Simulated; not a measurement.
## Glassy CaAl2Si6O16 (125 atoms): a reference run and its variants

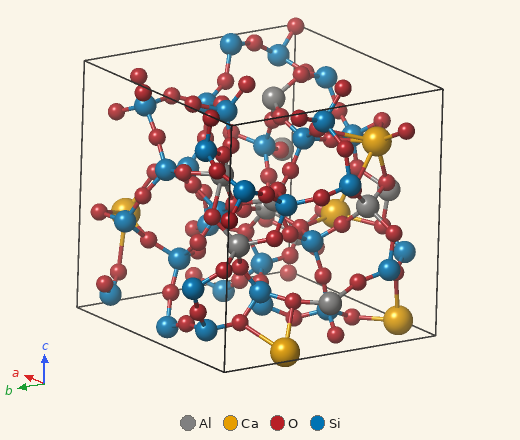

The cell (aluminium grey, calcium orange, oxygen red, silicon blue). Bonds to atoms that aren't drawn are left out. Some periodic images of atoms are drawn too.

Density of this cell: 2.71 g/cm³. The cell holds 125 atoms: 10 Al, 5 Ca, 80 O and 30 Si. Its edges and angles: a = 11.674 Å, b = 11.674 Å, c = 11.674 Å, α = 90.0°, β = 90.0°, γ = 90.0°. 125 atoms (10 Al, 5 Ca, 80 O, 30 Si) placed at random at 2.61 g/cm³, melted at 4500 K for 20 ps at fixed volume with the Morse and Coulomb pair potential with partial charges (Pedone, Malavasi, Menziani, Cormack and Segre, J. Phys. Chem. B 110, 11780 (2006)). Quenched from 4500 K to 300 K at 20 K/ps and fixed volume, held 20 ps at zero pressure.

Geometry: as built.

Reference run: Kohn-Sham DFT, PBE, PAW (set soft_2), plane waves, cutoff 420 eV, Γ point, fermi-dirac smearing of 0.025 eV.

| Property | Result |
| --- | --- |
| r.m.s. force component | 1.302 eV/Å |
| pressure | 6.45 GPa |
| gap (highest filled to lowest empty level) | 3.388 eV |
| SCF cycles | 9 |
| time | 15 s on 4 threads of Intel Xeon 6975P-C (Granite Rapids), shared host |

Q: Estimate how much each variant changes the results, and its time and memory.
- cutoff 250 eV
- functional BLYP
- support functions medium
- k-mesh 2×2×2
- cutoff 350 eV
- functional RPBE

Differences are against the plane-wave reference (Kohn-Sham DFT, PBE, PAW (set soft_2), plane waves), whose r.m.s. force component is 1.30 eV/Å. Energies are set beside the reference only for runs with its functional, potentials and electron count. The program adds a Pulay correction for the finite basis to its stress, so pressure follows the cutoff otherwise than in a code without one. Times are for 4 threads of Intel Xeon 6975P-C (Granite Rapids), shared host. The reference's time includes ELF and grids, which some other runs skip.

```csv
run,"Δ force, r.m.s. (meV/Å)",share of r.m.s. force (%),Δ energy (meV/atom),Δ pressure (GPa),Δ gap (eV),cycles,time,host memory (GiB)
reference,-,-,-,-,-,9,15 s,2.3
cutoff 250 eV,141,10.8,1233,2.35,-0.149,11,8.5 s,1.3
functional BLYP,35.5,2.73,-,1.67,0.0711,10,14 s,2.3
support functions medium,0.753,0.0579,-4.81,0.0072,6.0e-4,14,2 min,4.4
k-mesh 2×2×2,1.54,0.119,-0.345,0.0031,-0.0012,9,2.2 min,5.9
cutoff 350 eV,8.47,0.651,54.9,-0.0776,-0.009,10,12 s,1.9
functional RPBE,56.4,4.33,-,3.48,0.158,10,15 s,2.3
```

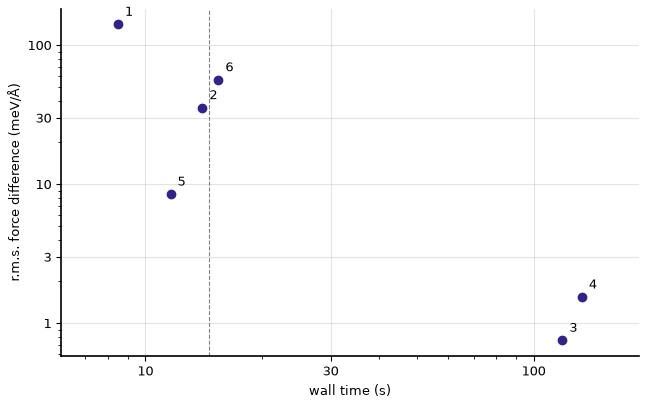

Force difference from the reference against wall time; the dashed line marks the reference's time. Points: 1 cutoff 250 eV; 2 functional BLYP; 3 support functions medium; 4 k-mesh 2×2×2; 5 cutoff 350 eV; 6 functional RPBE.

Among the changes of functional, dispersion, potentials or spin set against this reference, functional RPBE moves the forces most, by 56 meV/Å r.m.s. (4.3 %). Among numerical settings the force difference runs from 0.75 meV/Å (support functions medium) to 141 meV/Å (cutoff 250 eV). At 125 atoms the run with support functions medium takes roughly 8.1 times the time of plane waves (whose run also made extra analyses, so the like-for-like ratio is larger), in 14 SCF cycles against 9. In energy the support functions at preset levels lie below plane waves at 420 eV. Their grid holds more waves than that cutoff, so part of the difference is likely the reference's own basis error. 

[Logs are printed without paths, hosts, clocks, repeated set-up lines and the standing remarks that a program may print on its own settings, such as how far it seeks lower states.]

[Hosts, paths, dates, database ids (printed as entryN), source tags and the programs' standing remarks are cut or masked in the printed files.]
